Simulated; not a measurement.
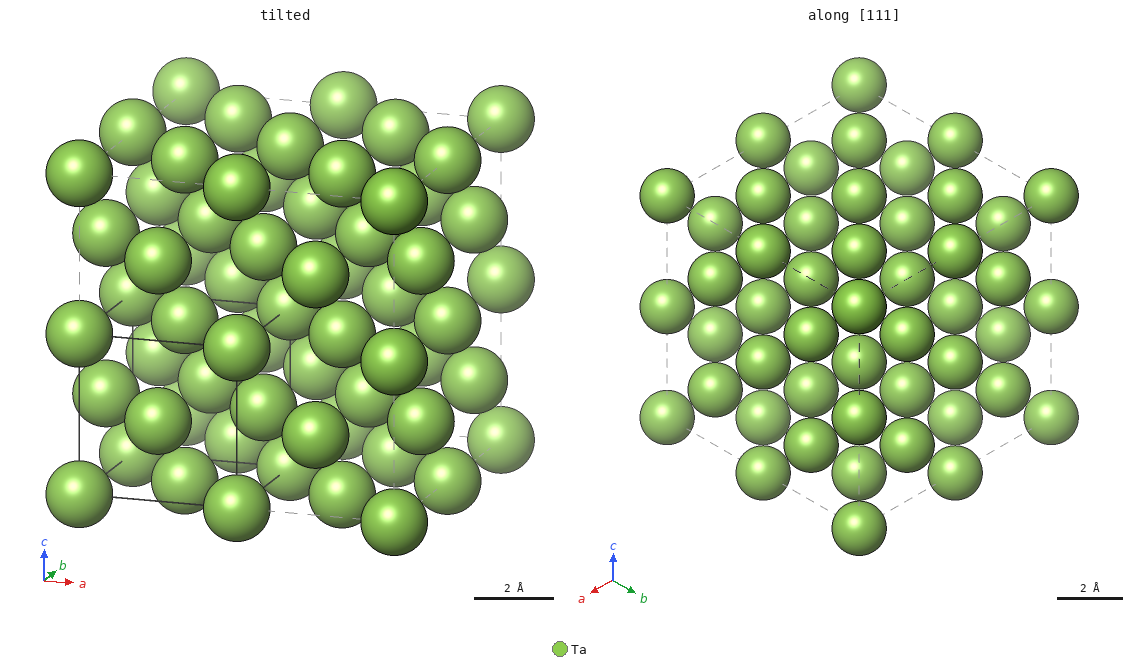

We look at a spheres-only model of the crystal slightly off an axis and along [111]. Solid lines give the conventional unit cell, repeated here 2×2×2 times.

The element is tantalum. The lattice is face-centred cubic and the space group Fm-3m (No. 225). Among the common structure types it is face-centred cubic (Cu type). The cell holds four atoms. The Ta atoms are each bonded to twelve Ta in a cuboctahedral arrangement at about 3.0 Å.

The initial geometry was a structure as deposited in the Crystallography Open Database. Earlier steps of the study may have refined or changed the cell and positions. A calculation with the program used it as input.

The PBE single point behind this took 0.33 s of wall time on 2 threads of Arm Neoverse V2, with a peak memory of 0.25 GiB. The host was shared, so the time is rough. The program was a development build.
